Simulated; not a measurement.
## Single-point calculation of NiHO2

NiHO2 (P1, 4 atoms in the cell), computed with DFT PBE+U, scalar-relativistic, plane waves, PAW, Ueff = 6.2 eV on Ni d, spin-polarised.

The structure derives from a Materials Project entry. Figures and captions count atoms from 1; the log counts them from 0 in places.

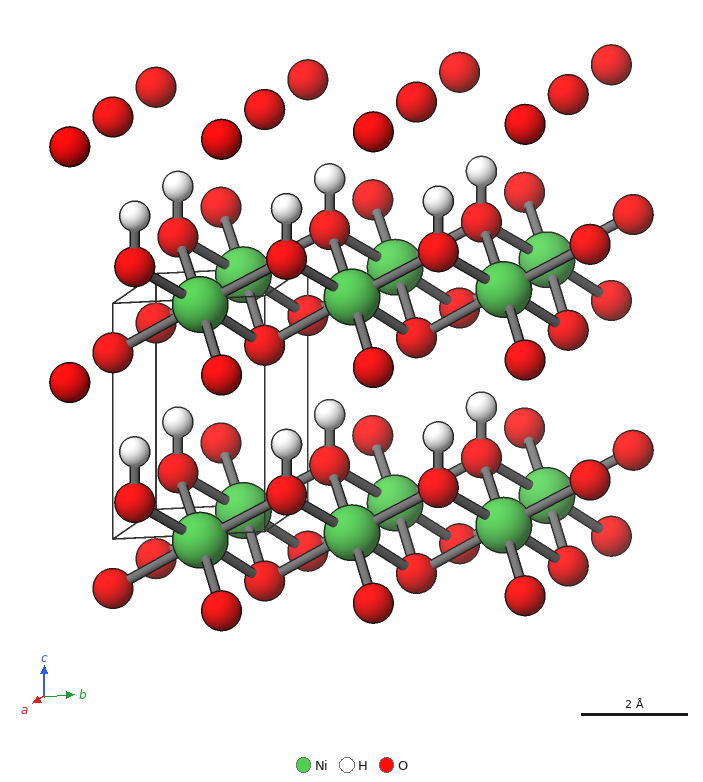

**Figure 1.** The structure as given in the input (ball-and-stick view of the cell of the calculation, repeated 2 × 3 × 2, seen slightly off an axis; bonded neighbours outside the cell are drawn too). An atom can appear more than once, as a periodic image. Near neighbours in the periodic cell (some may lie outside the picture): Ni has 6 O at 1.96 to 2.02 Å; H has 1 O at 0.98 Å; O has 3 Ni at 1.99 to 2.02 Å; O has 1 H at 0.98 Å and 3 Ni at 1.96 to 1.99 Å.

## Input
```yaml
crystal:
  lattice:
    - [2.9785592401, 0.0, 0.0]
    - [-1.4892796201, 2.5795079686, 0.0]
    - [0.0, 0.0, 4.5792495831]
  atoms:
    - { symbol: Ni, position: [0.3412659108, 0.6723937006, 0.0169975611], spin: 1.4 }
    - { symbol: H, position: [0.66666667, 0.33333333, 0.443563] }
    - { symbol: O, position: [0.0, 0.0, 0.790532], spin: -0.37 }
    - { symbol: O, position: [0.66666667, 0.33333333, 0.228834], spin: -0.02 }
magnetization:
  spin_polarized: true
basis:
  ecutwfc: 500
  fft_grid_basis: typed
kpoints:
  mp_grid: { grid: [12, 12, 6] }
hamiltonian:
  xc: pbe
  hubbard: { sites: [{ species: Ni, l: d, u_eff: 6.2 }] }
  pseudopotentials: { kind: paw }
scf:
  occupations: { method: gaussian, width: 0.05 }
output:
  forces: true
  stress: true
  eigenvalues: true
  bader: true
  write_density: true
  volumetric_format: npy
  populations: true
```

Hardware: 2 threads of AMD EPYC (Zen 3), 189 GiB of memory available, shared host.

Command:
```bash
dft run input.yaml --threads 2 --pin off --max-ram 4096MiB --backend cpu --events-out ev --progress --plain --runs-dir out
```

## Output
```
Ni: projections on atomic orbitals take those of the free atom [Ne] 3s2 3p6 3d8 4s2, of charge +0.00 (hamiltonian.pseudopotentials.projection_atoms); the dataset's partial waves leave at most 1.6e-6 of an orbital's norm unspanned inside its sphere
H: projections on atomic orbitals take those of the free atom 1s1, of charge +0.00 (hamiltonian.pseudopotentials.projection_atoms); the dataset's partial waves leave at most 1.2e-11 of an orbital's norm unspanned inside its sphere
O: projections on atomic orbitals take those of the free atom [He] 2s2 2p4, of charge +0.00 (hamiltonian.pseudopotentials.projection_atoms); the dataset's partial waves leave at most 1.9e-8 of an orbital's norm unspanned inside its sphere
Engine: dft, x86_64-unknown-linux-gnu
Pseudopotentials: kind: paw
Pseudopotential: Ni, paw, valence charge 18, recommended cutoff 420 eV (normal), Ni.paw
Pseudopotential: H, paw, valence charge 1, recommended cutoff 420 eV (normal), H.paw
Pseudopotential: O, paw, valence charge 6, recommended cutoff 420 eV (normal), O.paw
Functional definition: PBE
  parameter kappa = 0.804
  parameter beta = 0.06672455060314922
  exchange = pbe_x(kappa = kappa, mu = beta*pi^2/3)
  correlation = pbe_c(beta = beta)
Crystal: 4 atoms, lattice volume = 35.183 Å³
Basis set: ecut = 500 eV, 905 PW (Γ), exchange–correlation on 48×48×72 points (8 copies of the dense FFT grid, shifted against one another)
Bands: 21, of which v1, the nominal top of the filled ones, is band 16 counted from 1 (15 counted from 0)
Symmetry: 1 space group operations
Space group: P1 (ITA 1), of the structure as read, at distance tolerance 3.3e-5 Å
Magnetic group: BNS 1.1 (UNI 1), of the structure as read, at distance tolerance 3.3e-5 Å
k-points: 436 of 864 (time reversal used)
Non-local potential: Ni, projectors of the file, l = 0: 3, l = 1: 2, l = 2: 3, l = 3: 1
Non-local potential: H, projectors of the file, l = 0: 2, l = 1: 1
Non-local potential: O, projectors of the file, l = 0: 2, l = 1: 2, l = 2: 1
PAW form: soft (Blöchl's): semilocal exchange-correlation on the pseudo side does not see the compensation charge
PAW one-centre angular grid: Ni, 590 points (default); XC on 64 Gauss nodes
PAW one-centre angular grid: H, 110 points (default); XC on 64 Gauss nodes
PAW one-centre angular grid: O, 110 points (default); XC on 64 Gauss nodes
Initial density: superposition of atomic densities (chi_scale 0.1, normalization cell, long waves kept (reshape's long-wave potential 0.17 eV rms))
Starting moments: Σ|m| = 1.79 μB on 3 of 4 sites
Initial wavefunctions: pseudopotential atomic-orbital guess
Functional: x = pbe(κ = 0.804, μ = 0.2195149727645171), c = pbe(β = 0.06672455060314922)
SCF iter   1: F=—  HF=-6994.518855 eV  |F-HF|=—  |Δ(HF+E_count)|=         —  Δρ=3.31e-1 (↑1.56e-1 ↓3.31e-1)  dr2=7.09e1  dr2_m=3.41e0  M=-0.458 μB ∫|m|=0.639 μB  β_m=0.30  ethr=3.10e-3  ⟨swp⟩=4.7  Hψ=76067  notcnv=0
preconditioner: auto → none  [metal: Δε(μ)=0.001 eV  Ē_g=16.424 eV  σ=0.050 eV  W_gap=0.02  n_scr=8 (ndim 8)  ℏωp=30.0 eV  f_vac=0.017  D(μ)=3.69/eV (n_scr^D=42)  sad-step TF]
SCF iter   2: F=—  HF=-6986.074757 eV  |F-HF|=—  |Δ(HF+E_count)|=    8.44e0  Δρ=8.29e-2 (↑8.29e-2 ↓7.16e-2)  dr2=6.03e0  dr2_m=2.90e-1  M=1.000 μB ∫|m|=1.026 μB  β_m=0.30  ethr=3.10e-3  ⟨swp⟩=4.1  Hψ=54134  notcnv=0  defer=858
SCF iter   3: F=—  HF=-6985.487147 eV  |F-HF|=—  |Δ(HF+E_count)|=   5.88e-1  Δρ=5.84e-2 (↑4.29e-2 ↓5.84e-2)  dr2=2.16e0  dr2_m=1.68e-1  M=1.000 μB ∫|m|=1.242 μB  β_m=0.30  ethr=3.10e-3  ⟨swp⟩=3.0  Hψ=42190  notcnv=0  defer=849
SCF iter   4: F=—  HF=-6985.511232 eV  |F-HF|=—  |Δ(HF+E_count)|=   2.41e-2  Δρ=4.37e-2 (↑2.63e-2 ↓4.37e-2)  dr2=5.15e-1  dr2_m=1.17e-1  M=1.000 μB ∫|m|=1.232 μB  β_m=0.30  ethr=3.10e-3  ⟨swp⟩=3.4  Hψ=38433  notcnv=0  defer=829
SCF iter   5: F=—  HF=-6985.804608 eV  |F-HF|=—  |Δ(HF+E_count)|=   2.93e-1  Δρ=2.75e-2 (↑1.58e-2 ↓2.75e-2)  dr2=5.69e-2  dr2_m=1.11e-1  M=1.000 μB ∫|m|=1.341 μB  β_m=0.30  ethr=1.66e-3  ⟨swp⟩=2.8  Hψ=36277  notcnv=0  defer=850
SCF iter   6: F=—  HF=-6986.070268 eV  |F-HF|=—  |Δ(HF+E_count)|=   2.66e-1  Δρ=3.08e-2 (↑1.02e-2 ↓3.08e-2)  dr2=1.49e-1  dr2_m=1.24e-1  M=1.000 μB ∫|m|=1.459 μB  β_m=0.30  ethr=1.84e-4  ⟨swp⟩=2.9  Hψ=33357  notcnv=0  defer=847
SCF iter   7: F=—  HF=-6986.197083 eV  |F-HF|=—  |Δ(HF+E_count)|=   1.27e-1  Δρ=2.58e-2 (↑1.06e-2 ↓2.58e-2)  dr2=7.26e-2  dr2_m=1.05e-1  M=1.000 μB ∫|m|=1.531 μB  β_m=0.30  ethr=1.84e-4  ⟨swp⟩=2.4  Hψ=30247  notcnv=0  defer=827
SCF iter   8: F=—  HF=-6986.309811 eV  |F-HF|=—  |Δ(HF+E_count)|=   1.13e-1  Δρ=3.07e-2 (↑3.07e-2 ↓5.74e-3)  dr2=3.03e-1  dr2_m=7.18e-2  M=1.000 μB ∫|m|=1.561 μB  β_m=0.30  ethr=1.84e-4  ⟨swp⟩=3.2  Hψ=37257  notcnv=0  defer=831
SCF iter   9: F=—  HF=-6986.315907 eV  |F-HF|=—  |Δ(HF+E_count)|=   6.10e-3  Δρ=1.75e-2 (↑1.33e-2 ↓1.75e-2)  dr2=6.96e-3  dr2_m=7.61e-2  M=1.000 μB ∫|m|=1.652 μB  β_m=0.30  ethr=1.84e-4  ⟨swp⟩=3.0  Hψ=34862  notcnv=0  defer=833
SCF iter  10: F=—  HF=-6986.356915 eV  |F-HF|=—  |Δ(HF+E_count)|=   4.10e-2  Δρ=1.56e-2 (↑1.19e-2 ↓1.56e-2)  dr2=5.21e-3  dr2_m=6.10e-2  M=1.000 μB ∫|m|=1.706 μB  β_m=0.30  ethr=2.25e-5  ⟨swp⟩=2.2  Hψ=23876  notcnv=0  defer=824
SCF iter  11: F=—  HF=-6986.385043 eV  |F-HF|=—  |Δ(HF+E_count)|=   2.81e-2  Δρ=1.39e-2 (↑1.04e-2 ↓1.39e-2)  dr2=4.43e-3  dr2_m=4.76e-2  M=1.000 μB ∫|m|=1.753 μB  β_m=0.30  ethr=1.68e-5  ⟨swp⟩=2.3  Hψ=21596  notcnv=0  defer=824
Mixer restart at iter 11: flushing history
spin-set hold released at iteration 11 (site moments contracting): the magnetisation degrees of freedom join the quasi-Newton model from the next iteration; the mixer history was flushed
SCF iter  12: F=—  HF=-6986.403884 eV  |F-HF|=—  |Δ(HF+E_count)|=   1.88e-2  Δρ=1.12e-2 (↑1.12e-2 ↓1.01e-2)  dr2=8.63e-4  dr2_m=3.62e-2  M=1.000 μB ∫|m|=1.790 μB  β_m=0.65  ethr=1.43e-5  ⟨swp⟩=2.0  Hψ=27663  notcnv=0  defer=824
SCF iter  13: F=—  HF=-6986.492182 eV  |F-HF|=—  |Δ(HF+E_count)|=   8.83e-2  Δρ=1.95e-2 (↑1.44e-2 ↓1.95e-2)  dr2=3.38e-1  dr2_m=6.36e-3  M=1.000 μB ∫|m|=1.897 μB  β_m=0.17  ethr=2.78e-6  ⟨swp⟩=3.1  Hψ=46996  notcnv=0  defer=824  recentre
SCF iter  14: F=—  HF=-6986.430268 eV  |F-HF|=—  |Δ(HF+E_count)|=   6.19e-2  Δρ=7.53e-3 (↑7.38e-3 ↓7.53e-3)  dr2=3.20e-3  dr2_m=1.73e-2  M=1.000 μB ∫|m|=1.866 μB  β_m=0.29  ethr=2.78e-6  ⟨swp⟩=3.2  Hψ=49240  notcnv=0  defer=830
SCF iter  15: F=—  HF=-6986.445476 eV  |F-HF|=—  |Δ(HF+E_count)|=   1.52e-2  Δρ=1.23e-3 (↑1.23e-3 ↓1.16e-3)  dr2=7.36e-5  dr2_m=4.22e-4  M=1.000 μB ∫|m|=1.990 μB  β_m=0.51  ethr=2.78e-6  ⟨swp⟩=2.4  Hψ=37249  notcnv=0  defer=829
SCF iter  16: F=—  HF=-6986.446574 eV  |F-HF|=—  |Δ(HF+E_count)|=   1.10e-3  Δρ=9.63e-4 (↑9.63e-4 ↓5.56e-4)  dr2=1.32e-4  dr2_m=1.70e-4  M=1.000 μB ∫|m|=1.980 μB  β_m=0.76  ethr=2.37e-7  ⟨swp⟩=2.0  Hψ=31787  notcnv=0  defer=829
SCF iter  17: F=—  HF=-6986.446763 eV  |F-HF|=—  |Δ(HF+E_count)|=   1.89e-4  Δρ=2.73e-4 (↑2.73e-4 ↓1.43e-4)  dr2=3.04e-5  dr2_m=7.59e-6  M=1.000 μB ∫|m|=1.980 μB  β_m=0.85  ethr=2.37e-7  ⟨swp⟩=2.0  Hψ=26362  notcnv=0  defer=829
SCF iter  18: F=—  HF=-6986.446764 eV  |F-HF|=—  |Δ(HF+E_count)|=   1.20e-6  Δρ=6.37e-5 (↑5.22e-5 ↓6.37e-5)  dr2=1.45e-6  dr2_m=5.85e-7  M=1.000 μB ∫|m|=1.981 μB  β_m=0.92  ethr=9.82e-8  ⟨swp⟩=2.2  Hψ=25148  notcnv=0  defer=829
SCF iter  19: F=—  HF=-6986.446766 eV  |F-HF|=—  |Δ(HF+E_count)|=   1.28e-6  Δρ=4.50e-5 (↑1.97e-5 ↓4.50e-5)  dr2=9.73e-7  dr2_m=1.54e-7  M=1.000 μB ∫|m|=1.981 μB  β_m=0.96  ethr=4.67e-9  ⟨swp⟩=2.1  Hψ=27983  notcnv=0  defer=829
SCF iter  20: F=—  HF=-6986.446766 eV  |F-HF|=—  |Δ(HF+E_count)|=   5.54e-7  Δρ=1.93e-5 (↑1.91e-5 ↓1.93e-5)  dr2=1.81e-7  dr2_m=5.71e-8  M=1.000 μB ∫|m|=1.981 μB  β_m=0.98  ethr=3.14e-9  ⟨swp⟩=2.1  Hψ=26027  notcnv=0  defer=829
SCF iter  21: F=—  HF=-6986.446766 eV  |F-HF|=—  |Δ(HF+E_count)|=   1.18e-7  Δρ=1.46e-5 (↑1.46e-5 ↓9.85e-6)  dr2=1.22e-7  dr2_m=2.03e-8  M=1.000 μB ∫|m|=1.981 μB  β_m=0.85  ethr=3.23e-10  ⟨swp⟩=9.4  Hψ=92111  notcnv=0
SCF iter  22: F=—  HF=-6986.446766 eV  |F-HF|=—  |Δ(HF+E_count)|=   7.19e-8  Δρ=2.02e-5 (↑2.02e-5 ↓1.85e-5)  dr2=4.80e-7  dr2_m=6.93e-9  M=1.000 μB ∫|m|=1.981 μB  β_m=0.58  ethr=3.23e-10  ⟨swp⟩=5.5  Hψ=79483  notcnv=0  recentre
SCF iter  23: F=-6986.446766 eV  HF=-6986.446766 eV  |F-HF|=6.31e-8  |Δ(HF+E_count)|=   8.43e-8  Δρ=1.17e-5 (↑1.17e-5 ↓2.90e-6)  dr2=7.28e-8  dr2_m=1.10e-8  M=1.000 μB ∫|m|=1.981 μB  ethr=3.23e-10  ⟨swp⟩=3.8  Hψ=79703  notcnv=0
SCF 1 converged in 23 iterations: F = -6986.446766 eV  dr2 = 7.28e-8
  greatest PAW one-centre occupation: 1.001 electrons in one spin orbital (limit 2), on the Ni atom at site 0 (counted from 0), in its partial waves of l = 1
```

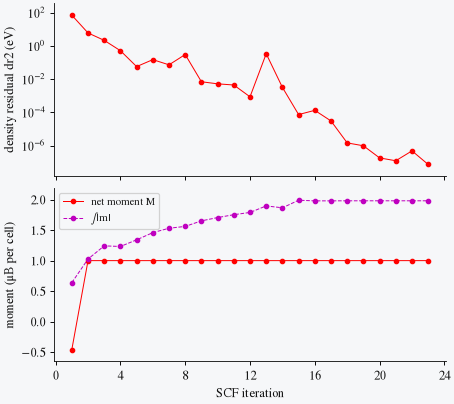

**Figure 2.** Convergence of the self-consistent field: density residual dr2 and magnetic moment against the SCF iteration. The residual falls unevenly and jumps up by a factor of two or more 4 times on the way down. The net moment goes from −0.5 to 1.0 μB per cell.

```
SCF converged after 23 iterations
Magnetization: 1.0000 μB (16.0000 up, 15.0000 down)
Absolute magnetization: 1.9809 μB (∫|ρ↑−ρ↓|, with the PAW one-centre terms)
Spin contamination: 0.4203 ħ² per cell (⟨S²⟩ above its minimum at these occupations)
Per-site moments (μB) at R_I (Å): [(1.4005671008732308, 0.8091636673795221), (0.002523757762606523, 0.4056102945384105), (-0.39669280547118935, 0.8211546175435013), (-0.00850916226736382, 0.4056102945384105)]
Free energy (F): -6986.446766 eV
Harris-Foulkes:  -6986.446766 eV  (|F-HF|=6.31e-8)
Internal energy: -6986.445674 eV  (E = F + TS)
E sigma→0 (E₀):  -6986.446220 eV
Entropy (-TS):   -0.001092 eV (-0.273 meV/atom)
Fermi energy:    6.966764 eV
--- Per-component energies (eV) ---
  E_band       = -520.251324
  E_kinetic    = 635.579689
  E_local      = -5810.018265  (includes V_loc(G=0)·N_el)
  E_nonlocal   = 735.136815
  E_hartree    = 2418.272968
  E_xc         = -237.840948
  E_vxc        = -304.565641  (∫ρ·V_xc dr)
  E_hubbard    = 1.509351  (on-site DFT+U / exact-exchange correction)
  E_vhub       = -22.411769  (the Hubbard potential's part of the band-sum identity)
  E_paw        = -1943.471342  (= ΣΔE_a)
  E_vpaw       = -590.518452  (= ΣTr[D̂ρ^β])
  E_aug_tail   = 0.001988  (compensation charges beyond the density's cutoff)
  E_ewald      = -2785.615929
  E_smearing   = -0.001092  (= −TS)
  E_closure    = -0.000000  (closes the sum)
  Σ components = -6986.446766   (vs F -6986.446766, Δ=0.00e0)
--- Forces (eV/Å), atoms counted from 1 ---
  atom   1  Ni    -0.25234888    -0.24870837    -0.74036982
  atom   2  H     -0.00196650    -0.00245155     0.01591764
  atom   3  O      0.10989683     0.10459250     0.12620305
  atom   4  O      0.14441737     0.14656640     0.59794455
  max |Σ_I F_I| component: 3.05e-4 eV/Å
--- Stress (GPa, compression-positive) ---
        4.008922      -0.203345       0.046762
       -0.203345       4.433433       0.077947
        0.046648       0.077827       2.430634
  P = ⅓ Tr σ = 3.6243 GPa (36.243 kbar)
--- Band table (eV; the first three rows and the last of 872) ---
  k-point 0 ↑: bands = ["-97.1894", "-57.5940", "-57.5924", "-57.4286", "-12.8119", "-9.7598", "-1.3544", "0.2321", "0.2482", "2.1135", "2.1180", "2.7644", "5.7911", "5.8020", "6.0633", "7.6018", "7.6067", "11.7650", "15.6699", "19.3521", "24.3251"]
  k-point 1 ↑: bands = ["-97.1894", "-57.5940", "-57.5924", "-57.4286", "-12.7796", "-9.8328", "-1.1871", "0.2344", "0.2508", "2.1125", "2.1169", "2.6783", "5.7605", "5.7803", "5.8420", "7.6261", "7.6309", "12.2134", "15.6802", "19.0114", "24.2984"]
  k-point 2 ↑: bands = ["-97.1894", "-57.5940", "-57.5924", "-57.4286", "-12.7110", "-9.9801", "-0.8162", "0.2391", "0.2561", "2.1105", "2.1149", "2.4565", "5.4280", "5.7332", "5.7408", "7.6736", "7.6780", "13.2663", "15.4705", "18.4316", "24.2592"]
  k-point 435 ↓: bands = ["-95.3164", "-55.7567", "-55.7395", "-55.6672", "-12.0958", "-9.9982", "-0.6372", "1.0433", "2.7793", "2.9361", "3.3505", "4.0835", "4.2221", "4.6581", "5.5017", "10.5109", "10.7166", "15.7872", "16.9114", "19.1270", "20.0782"]
Occupation matrices written to [file]
--- Löwdin populations: 4 sites ---
  site symbol       q [e]    m [muB]
     0     Ni     16.7350     1.4359
     1      H      0.6034     0.0105
     2      O      6.7481    -0.4455
     3      O      6.7598    -0.0135
  spilling = 0.004958 (of n_electrons = 31.000000)
--- Bader charges: 4 sites ---
  site symbol  charge [e]  shift [e]    m [muB]
     0     Ni      1.3508     0.0089     1.4558
     1      H      0.6044     0.0016     0.0072
     2      O     -0.8702     0.0040    -0.4322
     3      O     -1.0851     0.0033    -0.0308
  estimated error of the sums over rays = 2.3e-4 e
```

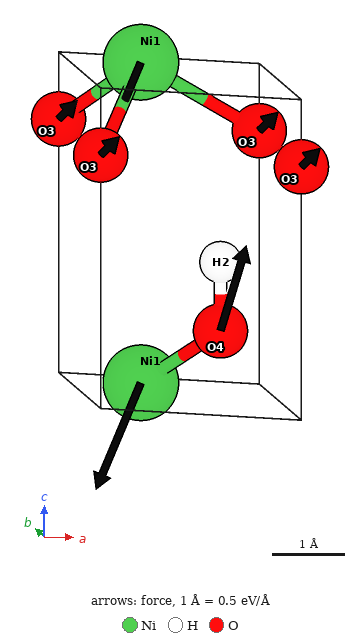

**Figure 3.** Forces on the atoms as black arrows (ball-and-stick view of the cell of the calculation, seen slightly off an axis; atoms are numbered from 1 in the order of the input); the smallest are left out. The largest act on Ni1 (0.82 eV/Å); O4 (0.63 eV/Å). The geometry is not a stationary point of this energy.

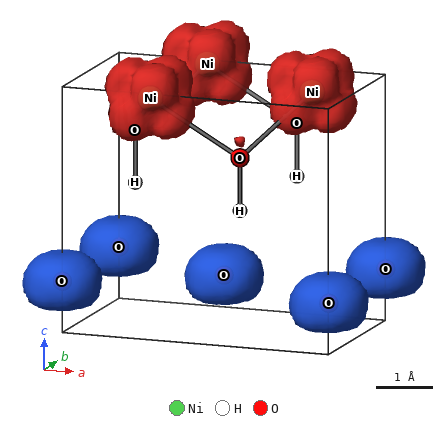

**Figure 4.** Isosurfaces of the spin density (up minus down) at +0.1 (red) and −0.1 e/Å³ (blue), seen slightly off an axis. Sticks mark near contacts. The outline is the cell set on symmetry axes of the magnetic structure. The spin density sits on Ni: +1.4 μB (×2); O: −0.4 μB (×2) in one cell of 8 atoms: ferrimagnetic. The cell of the calculation (4 atoms) carries 1.0 μB net. Core electrons are frozen (PAW), so the fields are smoothed inside the atomic spheres.

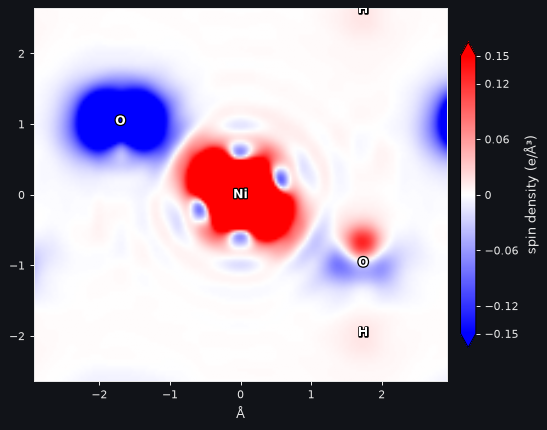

**Figure 5.** Magnetisation density (up minus down) on the (010) plane of the conventional cell of the magnetic structure. The spin density sits on Ni: +1.4 μB (×2); O: −0.4 μB (×2) in one cell of 8 atoms: ferrimagnetic. The cell of the calculation (4 atoms) carries 1.0 μB net.

## Summary

| quantity | value |
| --- | --- |
| outcome | converged |
| space group (tolerance 0.01 Å) | P1 (1) |
| electrons treated | 31 |
| free energy | −6986.4468 eV |
| Fermi energy | 6.967 eV |
| gap on the k-point mesh | none (metallic) |
| net moment of the cell | 1.00 μB |
| integrated absolute moment | 1.98 μB |
| pressure | 3.62 GPa |
| largest force (length of the vector) | 0.821 eV/Å |
| wall time | 5 min (CPU time 9.1 min) |
| peak memory | 1.2 GiB |
